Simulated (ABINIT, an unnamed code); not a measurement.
# K2LiGaF6 (Fm-3m): G0W0 with ABINIT, start to end, part 3 of 3

How does a plane-wave GW calculation on K2LiGaF6 (Fm-3m) run from the first input to the gap?

ABINIT 10.8.3; PBEsol and many-body steps on it, plane waves. Known limits of the many-body steps: not at the basis limit; no spin-orbit coupling; coarse k mesh.

So far. Step 4 (Empty states on the mesh, 2×2×2 mesh, 117 bands): On this mesh the gap is 6.016 eV. Step 5 (Screening, 2×2×2 mesh, 107 bands, screening to 98 eV): Local fields lower ε∞ by 7 %. On a Γ-centred mesh this coarse the value itself is usually too large, while a short band sum pulls it down.

### Step 6. Self-energy, 2×2×2 mesh, 107 bands, screening to 98 eV

The self-energy is evaluated for the states that the input lists, and the levels follow from it, in one-shot runs by the linearised quasiparticle equation.

This step: G0W0 on PBEsol, plane waves, norm-conserving pseudopotentials.

The input, run.abi:

```
acell 3*1.0 Angstrom
rprim 
  -0.000000000000 4.054210000000 4.054210000000
  4.054210000000 -0.000000000000 4.054210000000
  4.054210000000 4.054210000000 -0.000000000000
ntypat 4
znucl 19 3 31 9
natom 10
typat 1 1 2 3 4 4 4 4 4 4
xred 
  0.750000000000 0.750000000000 0.750000000000
  0.250000000000 0.250000000000 0.250000000000
  0.500000000000 0.500000000000 0.500000000000
  0.000000000000 0.000000000000 0.000000000000
  0.761506000000 0.238494000000 0.238494000000
  0.238494000000 0.238494000000 0.761506000000
  0.238494000000 0.761506000000 0.761506000000
  0.238494000000 0.761506000000 0.238494000000
  0.761506000000 0.238494000000 0.761506000000
  0.761506000000 0.761506000000 0.238494000000
pp_dirpath "pseudos"
pseudos "K.upf, Li.upf, Ga.upf, F.upf"
ecut 45
ngkpt 2 2 2
nshiftk 1
shiftk 0 0 0
kptopt 1
chksymbreak 0
istwfk *1
occopt 1
irdwfk 1
optdriver 4
nband 107
gwcalctyp 0
ecutsigx 45
symsigma 1
nkptgw 1
kptgw 
  0.0000000000 0.0000000000 0.0000000000
bdgw 
  40 46
ecuteps 3.6
irdscr 1
ppmodel 1
indata_prefix "in"
outdata_prefix "out"
tmpdata_prefix "tmp"
```

Command:

```console
OMP_NUM_THREADS=1 mpirun -n 4 abinit run.abi > log
```

Numbers of over 12 decimals in the logs are rounded to 6 here.

Log:

```text
.Version 10.8.3 of ABINIT. v10.8.2 released Aug 2026.

 Symmetries : space group Fm -3 m (#225); Bravais cF (face-center cubic)
[... echo of the input left out ...]
== DATASET  1 ==================================================================
-   mpi_nproc: 4, omp_nthreads: 1 (-1 if OMP is not activated)

--- !DatasetInfo
iteration_state: {dtset: 1, }
dimensions: {natom: 10, nkpt: 3, mband: 107, nsppol: 1, nspinor: 1, nspden: 1, mpw: 12986, }
cutoff_energies: {ecut:  45.0, pawecutdg:  -1.0, }
electrons: {nelect:   8.40000000E+01, charge:   0.00000000E+00, occopt:   1.00000000E+00, tsmear:   1.00000000E-02, }

 SIGMA: Calculation of the GW corrections

 Based on a program developped by R.W. Godby, V. Olevano, G. Onida, and L. Reining.
 Incorporated in ABINIT by V. Olevano, G.-M. Rignanese, and M. Torrent.
.Using double precision arithmetic ; gwpc =  8

[... cell and pseudopotentials left out ...]
--------------------------------------------------------------------------------

 ==== K-mesh for the wavefunctions ====
 Number of points in the irreducible wedge :     3
[... list of points left out ...]
 Together with 48 symmetry operations and time-reversal symmetry
 yields     8 points in the full Brillouin Zone.

 ==== Q-mesh for screening function ====
 Number of points in the irreducible wedge :     3
[... list of points left out ...]
 Together with 48 symmetry operations and time-reversal symmetry
 yields     8 points in the full Brillouin Zone.

 vcoul_init : cutoff-mode = AUXILIARY_FUNCTION
 q-points for optical limit:   1
     1)      0.000010    0.000020    0.000030
 setmesh: FFT mesh size selected  =    72x   72x   72
          total number of points  =       373248

 Number of electrons calculated from density =   84.0000; Expected =   84.0000
 average of density, n =  0.093397
 r_s =    1.3673
 omega_plasma =   29.4797 [eV]

 === KS Band Gaps ===
  >>>> For spin  1
   Minimum direct gap =   6.0157 [eV], located at k-point      :   0.0000  0.0000  0.0000
   Fundamental gap    =   6.0157 [eV], Top of valence bands at :   0.0000  0.0000  0.0000
                                       Bottom of conduction at :   0.0000  0.0000  0.0000
 SIGMA fundamental parameters:
 PLASMON POLE MODEL  1
 number of plane-waves for SigmaX                12939
 number of plane-waves for SigmaC and W            283
 number of plane-waves for wavefunctions         12939
 number of bands                                   107
 number of independent spin polarizations            1
 number of spinorial components                      1
 number of k-points in IBZ                           3
 number of q-points in IBZ                           3
 number of symmetry operations                      48
 number of k-points in BZ                            8
 number of q-points in BZ                            8
 number of frequencies for dSigma/dE                 9
 frequency step for dSigma/dE [eV]                0.25
 number of omega for Sigma on real axis              0
 max omega for Sigma on real axis  [eV]           0.00
 zcut for avoiding poles [eV]                     0.10

 EPSILON^-1 parameters (SCR file):
 dimension of the eps^-1 matrix on file            283
 dimension of the eps^-1 matrix used               283
 number of plane-waves for wavefunctions         12939
 number of bands                                   107
 number of q-points in IBZ                           3
 number of frequencies                               2
 number of real frequencies                          1
 number of imag frequencies                          1

 matrix elements of self-energy operator (all in [eV])

 Perturbative Calculation

--- !SelfEnergy_ee
iteration_state: {dtset: 1, }
kpoint     : [   0.000,    0.000,    0.000, ]
spin       : 1
KS_gap     :    6.016
QP_gap     :   10.293
Delta_QP_KS:    4.278
data: !SigmaeeData |
     Band     E0 <VxcDFT>   SigX SigC(E0)      Z dSigC/dE  Sig(E)    E-E0       E
       40   0.077 -22.688 -30.160   5.232   0.815  -0.228 -24.513  -1.825  -1.748
       41   0.077 -22.688 -30.160   5.232   0.815  -0.228 -24.513  -1.825  -1.748
       42   0.077 -22.688 -30.160   5.232   0.815  -0.228 -24.513  -1.825  -1.748
       43   6.093 -14.056  -9.138  -2.151   0.886  -0.128 -11.604   2.452   8.545
       44   9.949 -11.211  -5.658  -2.431   0.897  -0.115  -8.412   2.799  12.747
       45   9.949 -11.211  -5.658  -2.431   0.897  -0.115  -8.412   2.799  12.747
       46   9.949 -11.211  -5.658  -2.431   0.897  -0.115  -8.412   2.799  12.747

== END DATASET(S) ==============================================================
================================================================================

 -outvars: echo values of variables after computation  --------
           etotal      0.0000000000E+00
            nband         107
             nkpt           3
          spgroup         225
 [... the other variables as echoed above ...]

 Calculation completed.
```

Numbers from this step:

* G0W0 gap on the points computed: 10.29 eV
* starting gap on the mesh: 6.016 eV
* k of the valence top: 0, 0, 0
* k of the conduction bottom: 0, 0, 0
* Z at the valence top: 0.815
* Z at the conduction bottom: 0.886
* least direct G0W0 gap on the computed points: 10.29 eV

The gap on the mesh goes from 6.02 eV to 10.29 eV, a correction of +4.28 eV.

Limits: finite bands, cutoff and mesh; no spin-orbit coupling; coarse k mesh. v1 is the top filled band, c1 the lowest empty one. Levels before and after the correction, in eV, zero at the valence-band top of each column:

```tsv
	conduction bottom	valence top
Kohn-Sham	6.02	0.00
G0W0	10.29	0.00
```

```tsv
	level	energy (eV)
Kohn-Sham	Γ v3-v1	0.000
Kohn-Sham	Γ c1	6.016
Kohn-Sham	Γ c2-c4	9.872
G0W0	Γ v3-v1	0.000
G0W0	Γ c1	10.293
G0W0	Γ c2-c4	14.495
```

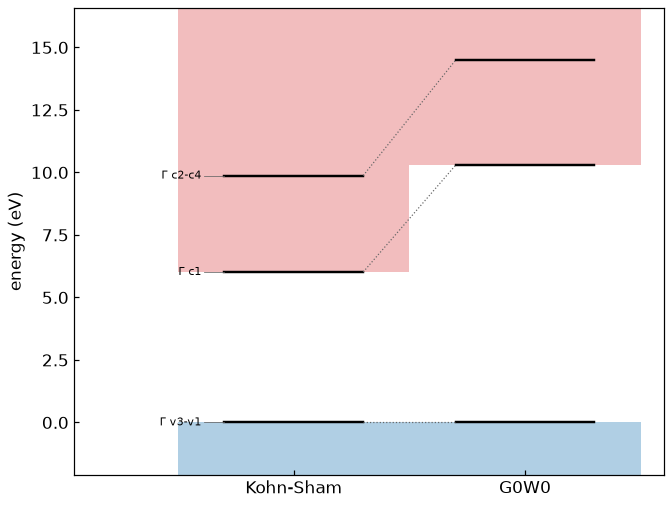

Levels before and after the correction. Shaded: valence and conduction bands.

### Step 8. What came out

* PBEsol gap: 6.02 eV, direct
* G0W0 gap on the mesh: 10.29 eV
* GW settings: 2×2×2 mesh, 107 bands, screening to 98 eV, Godby-Needs plasmon pole
* known limits: not at the basis limit; no spin-orbit coupling; coarse k mesh

G0W0 moves the gap on the mesh from 6.02 eV to 10.29 eV (+4.28 eV), with Z of 0.81 and 0.89 at the edges. Local fields lower the RPA ε∞ on this mesh from 2.23 to 2.07; a Γ-centred mesh this coarse tends to raise both, most where the direct gap is narrow, while a short band sum lowers them. Only 1 of the mesh's irreducible points was corrected, so a valley elsewhere could overtake. The dearest step here is «bands along the symmetry lines». Bands and cutoff are finite, so the gap is not at the basis limit. The miss can reach some tenths of an eV and take either sign; the mesh is an error of its own. In the G0W0 run levels were corrected at 1 k point alone, so a gap called «on the mesh» is the least over those, and an edge elsewhere would be missed. The 2×2×2 mesh is coarse for this cell, which bears on the long-range parts of exchange and screening. The many-body steps are scalar-relativistic: spin-orbit coupling is not in them.

[Paths, hosts, dates, memory and timing lines, banners, echoed tables and standing remarks are left out of the program output.]

[Logs are printed without paths, hosts, clocks, repeated set-up lines and the standing remarks that a program may print on its own settings, such as how far it seeks lower states.]

[Runs of the session that timed out or met a known fault of the program may be left out.]

[Hosts, paths, dates, database ids (printed as entryN), source tags and the programs' standing remarks are cut or masked in the printed files.]

[G0W0 gaps are taken among the corrected bands and points alone; a level outside them can change the order at an edge.]

[Where the unnamed code stands beside ABINIT at settings called matched, ABINIT's density can come from a denser mesh and the files from another edition; pairs whose starting gaps differed by over 0.03 eV were left out, so agreement reads better than it is.]
